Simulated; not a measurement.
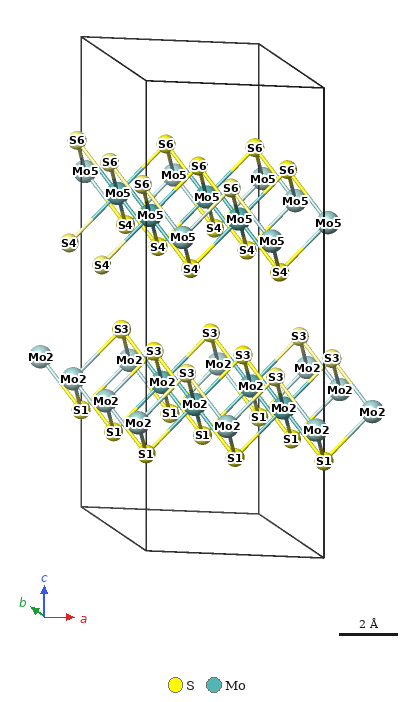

Figure 1. The structure (ball-and-stick view of the 2 × 2 repeat of the cell, with the vacuum cut short, seen slightly off an axis; neighbours outside the cell are drawn fainter; atoms are numbered from 1 in the order of the input). Near neighbours in the crystal (not all of them lie inside the picture): S has 3 Mo at 2.42 Å; Mo has 6 S at 2.42 Å.

## Mending a single-point calculation on MoS2

System: MoS2 (slab, 6 atoms in the cell).
Method of run 1: DFT, PBE, dispersion d3bj, plane waves, PAW, PAW set soft_1, no spin polarisation.

The structure derives from an entry of the Crystallography Open Database. Some settings of this run were made unusual or wrong on purpose. Text and figures count atoms from 1; the logs count them from 0 in places.

## Input, run 1
```yaml
crystal:
  lattice:
    - [3.134659253, 0.0, 0.0]
    - [-1.5673296265, 2.7146945453, 0.0]
    - [0.0, 0.0, 23.9375766492]
  atoms:
    - { symbol: S, position: [0.0, 0.0, 0.1879889542] }
    - { symbol: Mo, position: [0.6666666667, 0.3333333333, 0.2552219154] }
    - { symbol: S, position: [0.3333333333, 0.6666666667, 0.3224548766] }
    - { symbol: S, position: [0.5, 1.0, 0.4703395206] }
    - { symbol: Mo, position: [1.1666666667, 1.3333333333, 0.5375724818] }
    - { symbol: S, position: [0.8333333333, 1.6666666667, 0.604805443] }
basis:
  ecutwfc: 420
kpoints:
  mp_grid: { grid: [12, 11, 2] }
hamiltonian:
  xc: pbe
  pseudopotentials: { kind: paw, paw: { folder: soft_1 } }
  dispersion: d3bj
scf:
  occupations: { method: gaussian, width: 0.1 }
  max_iter: 60
output:
  forces: true
  eigenvalues: true
efield:
  axis: 3
  dipole_correction: true
  ramp_width: 0.04
```

Launched with:
```bash
dft run input.yaml --threads 1 --pin off --max-ram 3072MiB --backend cpu --events-out ev --progress --plain --runs-dir out
```

Hardware: 1 thread of Arm Neoverse N1, 98 GiB of memory available, shared host.

## Output, shortened to warnings, some set-up lines, iterations and results (run 1)
```
Warning: crystal.symmetry: narrowed to the stabiliser of the k-point mesh — unitary ops 2 → 1; excluded 1 operation that carries a point of the 12×11×2 mesh (shift [0, 0, 0]) off the mesh (the run samples exactly the mesh kpoints.mp_grid names, as under crystal.symmetry.detect: false, and its converged state has the mesh's symmetry, not the crystal's; ε∞, the Born charges and the force constants …
Basis set: ecut = 420 eV, 3957 PW (Γ), exchange–correlation on 48×48×324 points (8 copies of the dense FFT grid, shifted against one another)
Symmetry: 1 space group operations
k-points: 134 of 264 (time reversal used)
Initial density: superposition of atomic densities (neutral atoms: chi_scale 0, normalization atom)
[...]
SCF iter   1: F=—  HF=-13529.219167 eV  |F-HF|=—  |Δ(HF+E_count)|=         —  Δρ=6.59e-2  dr2=1.50e1  ethr=3.10e-3  p=0.000 e·Å  D=1.42e-6 V/Å  ΔV_dip=-0.00 eV  …
SCF iter   2: F=—  HF=-13527.199781 eV  |F-HF|=—  |Δ(HF+E_count)|=    2.02e0  Δρ=4.53e-2  dr2=5.27e0  ethr=3.10e-3  p=0.001 e·Å  D=4.88e-4 V/Å  ΔV_dip=-0.01 eV  …
SCF iter   3: F=—  HF=-13526.196934 eV  |F-HF|=—  |Δ(HF+E_count)|=    1.00e0  Δρ=9.23e-3  dr2=2.63e-1  ethr=3.10e-3  p=-0.000 e·Å  D=-8.72e-5 V/Å  ΔV_dip=0.00 eV  …
SCF iter   4: F=—  HF=-13526.144859 eV  |F-HF|=—  |Δ(HF+E_count)|=   5.21e-2  Δρ=9.16e-4  dr2=1.14e-3  ethr=5.06e-4  p=0.000 e·Å  D=6.54e-6 V/Å  ΔV_dip=-0.00 eV  …
SCF iter   5: F=—  HF=-13526.145739 eV  |F-HF|=—  |Δ(HF+E_count)|=   8.80e-4  Δρ=3.43e-4  dr2=2.84e-4  ethr=2.20e-6  p=0.000 e·Å  D=1.18e-5 V/Å  ΔV_dip=-0.00 eV  …
SCF iter   6: F=—  HF=-13526.145744 eV  |F-HF|=—  |Δ(HF+E_count)|=   4.71e-6  Δρ=9.14e-5  dr2=2.52e-5  ethr=5.46e-7  p=0.000 e·Å  D=3.87e-6 V/Å  ΔV_dip=-0.00 eV  …
SCF iter   7: F=—  HF=-13526.145775 eV  |F-HF|=—  |Δ(HF+E_count)|=   3.11e-5  Δρ=2.13e-5  dr2=8.48e-7  ethr=4.84e-8  p=0.000 e·Å  D=2.87e-6 V/Å  ΔV_dip=-0.00 eV  …
SCF iter   8: F=—  HF=-13526.145775 eV  |F-HF|=—  |Δ(HF+E_count)|=   2.97e-7  Δρ=7.31e-6  dr2=1.28e-7  ethr=1.92e-10  p=0.000 e·Å  D=2.81e-7 V/Å  ΔV_dip=-0.00 eV  …
SCF iter   9: F=-13526.145775 eV  HF=-13526.145775 eV  |F-HF|=2.30e-9  |Δ(HF+E_count)|=   2.24e-8  Δρ=1.37e-6  dr2=5.14e-9  ethr=1.92e-10  p=0.000 e·Å  D=8.11e-7 V/Å  …
SCF 1 converged in 9 iterations: F = -13526.145775 eV  dr2 = 5.14e-9
SCF converged after 9 iterations
Free energy (F): -13526.145775 eV
Harris-Foulkes:  -13526.145775 eV  (|F-HF|=2.30e-9)
Internal energy: -13526.131218 eV  (E = F + TS)
E sigma→0 (E₀):  -13526.138496 eV
Entropy (-TS):   -0.014557 eV (-2.426 meV/atom)
Fermi energy:    3.443848 eV
Dipole field:    D = -0.000000 V/Å  (p = -0.000000 e·Å, saw-weighted, corrected)
Work function:   Φ+ = 5.0790 eV   Φ− = 5.0790 eV
Levels:          The Fermi level and band energies are counted from a zero that moves with the ramp; work functions are not
--- Per-component energies (eV) ---
  E_band       = -709.620223
  E_kinetic    = 1267.414365
  E_local      = -30871.495819  (includes V_loc(G=0)·N_el)
  E_nonlocal   = 434.309246
  E_hartree    = 14793.688927
  E_xc         = -707.856399
  E_vxc        = -770.070123  (∫ρ·V_xc dr)
  E_paw        = -8857.309536  (= ΣΔE_a)
  E_vpaw       = -357.159471  (= ΣTr[D̂ρ^β])
  E_aug_tail   = 0.000090  (compensation charges beyond the density's cutoff)
  E_efield     = 0.000000  (sawtooth field / dipole correction)
  E_vefield    = 0.000000  (∫n·V_field dr)
  E_ewald      = 10417.264344
  E_disp       = -2.146435  (pairwise vdW)
  E_smearing   = -0.014557  (= −TS)
  E_closure    = -0.000000  (closes the sum)
  Σ components = -13526.145775   (vs F -13526.145775, Δ=0.00e0)
--- Forces (eV/Å), atoms counted from 1 ---
  atom   1  S     -0.01558679    -0.00473957     0.02194774
  atom   2  Mo     0.00005223    -0.01697382     0.05529895
  atom   3  S      0.01610637    -0.00435345     0.03301186
  atom   4  S     -0.01610641     0.00435362    -0.03300829
  atom   5  Mo    -0.00005228     0.01697389    -0.05529504
  atom   6  S      0.01558696     0.00473956    -0.02194433
  max |Σ_I F_I| component: 1.09e-5 eV/Å
```

What should be changed in this input?

This input holds a deliberate fault: a mesh that breaks the symmetry (`kpoints.mp_grid.grid`). The mesh lacks the symmetry of the lattice, so spurious forces and shear stress can appear. The program still converged, but the numbers can't be taken as results for the intended system. Warnings of the run: the k-point mesh lowers the symmetry that the run can use.

A run of the same system that converges differs from this input as follows (lines with − go, lines with + come):
```diff
-  mp_grid: { grid: [12, 11, 2] }
+  mp_grid: { grid: [12, 12, 1] }
-  max_iter: 60
```

## Output, shortened to warnings, some set-up lines, iterations and results (run 2)
```
Basis set: ecut = 420 eV, 3957 PW (Γ), exchange–correlation on 48×48×324 points (8 copies of the dense FFT grid, shifted against one another)
Symmetry: 2 space group operations
k-points: 43 of 144 (time reversal used)
Initial density: superposition of atomic densities (neutral atoms: chi_scale 0, normalization atom)
[...]
SCF iter   1: F=—  HF=-13529.205121 eV  |F-HF|=—  |Δ(HF+E_count)|=         —  Δρ=6.59e-2  dr2=1.51e1  ethr=3.10e-3  p=0.000 e·Å  D=1.42e-6 V/Å  ΔV_dip=-0.00 eV  …
SCF iter   2: F=—  HF=-13526.791383 eV  |F-HF|=—  |Δ(HF+E_count)|=    2.41e0  Δρ=3.60e-2  dr2=2.59e0  ethr=3.10e-3  p=0.001 e·Å  D=8.82e-4 V/Å  ΔV_dip=-0.02 eV  …
SCF iter   3: F=—  HF=-13526.211153 eV  |F-HF|=—  |Δ(HF+E_count)|=   5.80e-1  Δρ=9.65e-3  dr2=2.45e-1  ethr=3.10e-3  p=-0.000 e·Å  D=-3.14e-4 V/Å  ΔV_dip=0.01 eV  …
SCF iter   4: F=—  HF=-13526.136460 eV  |F-HF|=—  |Δ(HF+E_count)|=   7.47e-2  Δρ=1.73e-3  dr2=6.85e-3  ethr=4.72e-4  p=0.000 e·Å  D=2.18e-5 V/Å  ΔV_dip=-0.00 eV  …
SCF iter   5: F=—  HF=-13526.136747 eV  |F-HF|=—  |Δ(HF+E_count)|=   2.87e-4  Δρ=2.93e-4  dr2=1.79e-4  ethr=1.32e-5  p=-0.000 e·Å  D=-3.25e-5 V/Å  ΔV_dip=0.00 eV  …
SCF iter   6: F=—  HF=-13526.136810 eV  |F-HF|=—  |Δ(HF+E_count)|=   6.35e-5  Δρ=6.92e-5  dr2=7.43e-6  ethr=3.44e-7  p=0.000 e·Å  D=1.81e-5 V/Å  ΔV_dip=-0.00 eV  …
SCF iter   7: F=—  HF=-13526.136841 eV  |F-HF|=—  |Δ(HF+E_count)|=   3.06e-5  Δρ=1.65e-5  dr2=6.63e-7  ethr=1.43e-8  p=-0.000 e·Å  D=-9.20e-6 V/Å  ΔV_dip=0.00 eV  …
SCF iter   8: F=-13526.136841 eV  HF=-13526.136841 eV  |F-HF|=5.94e-9  |Δ(HF+E_count)|=   2.45e-7  Δρ=5.19e-6  dr2=7.74e-8  ethr=1.92e-10  p=0.000 e·Å  D=4.21e-6 V/Å  …
SCF 1 converged in 8 iterations: F = -13526.136841 eV  dr2 = 7.74e-8
SCF converged after 8 iterations
Free energy (F): -13526.136841 eV
Harris-Foulkes:  -13526.136841 eV  (|F-HF|=5.94e-9)
Internal energy: -13526.119769 eV  (E = F + TS)
E sigma→0 (E₀):  -13526.128305 eV
Entropy (-TS):   -0.017072 eV (-2.845 meV/atom)
Fermi energy:    3.422914 eV
Dipole field:    D = 0.000017 V/Å  (p = 0.000020 e·Å, saw-weighted, corrected)
Work function:   Φ+ = 5.0974 eV   Φ− = 5.0978 eV
Levels:          The Fermi level and band energies are counted from a zero that moves with the ramp; work functions are not
--- Per-component energies (eV) ---
  E_band       = -709.419026
  E_kinetic    = 1267.400136
  E_local      = -30871.702781  (includes V_loc(G=0)·N_el)
  E_nonlocal   = 434.341362
  E_hartree    = 14793.887582
  E_xc         = -707.840239
  E_vxc        = -770.050517  (∫ρ·V_xc dr)
  E_paw        = -8857.323830  (= ΣΔE_a)
  E_vpaw       = -357.181203  (= ΣTr[D̂ρ^β])
  E_aug_tail   = 0.000090  (compensation charges beyond the density's cutoff)
  E_efield     = 0.000000  (sawtooth field / dipole correction)
  E_vefield    = 0.000000  (∫n·V_field dr)
  E_ewald      = 10417.264344
  E_disp       = -2.146435  (pairwise vdW)
  E_smearing   = -0.017072  (= −TS)
  E_closure    = 0.000000  (closes the sum)
  Σ components = -13526.136841   (vs F -13526.136841, Δ=0.00e0)
--- Forces (eV/Å), atoms counted from 1 ---
  atom   1  S      0.00000000     0.00496609     0.02015611
  atom   2  Mo     0.00000000    -0.01745034     0.03780002
  atom   3  S     -0.00000000    -0.01204048     0.05507700
  atom   4  S      0.00000000     0.01204053    -0.05503594
  atom   5  Mo    -0.00000000     0.01745004    -0.03775269
  atom   6  S     -0.00000000    -0.00496596    -0.02011109
  max |Σ_I F_I| component: 1.33e-4 eV/Å
```

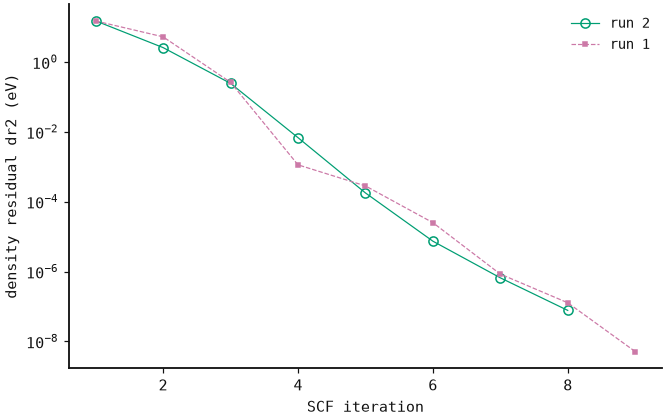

Figure 2. Convergence of the two runs: density residual dr2 against the SCF iteration. Run 2 takes 8 iterations in all, and run 1 takes 9.

## The two runs side by side

| quantity | run 1 | run 2 |
| --- | --- | --- |
| outcome | converged | converged |
| free energy per atom (eV) | −2254.3576 | −2254.3561 |
| energy per atom, smearing taken to zero (eV) | −2254.3564 | −2254.3547 |
| gap on the mesh (eV) | 0.00 | 0.00 |
| work function (eV) | – | 5.10 |
| largest force (eV/Å) | 0.058 | 0.056 |
| SCF iterations | 9 | 8 |
| irreducible k-points | 134 | 43 |
| plane waves at Γ | 3957 | 3957 |
| wall time (shared host) | 2.5 min | 43 s |

The free energy of run 2 is 1.5 meV per atom higher, which comes mainly from the change of mesh; a solver setting shouldn't move a converged energy. The SCF takes 8 iterations against 9. The irreducible k-points go from 134 to 43. On the same kind of shared host run 2 took about 0.29 times as long.
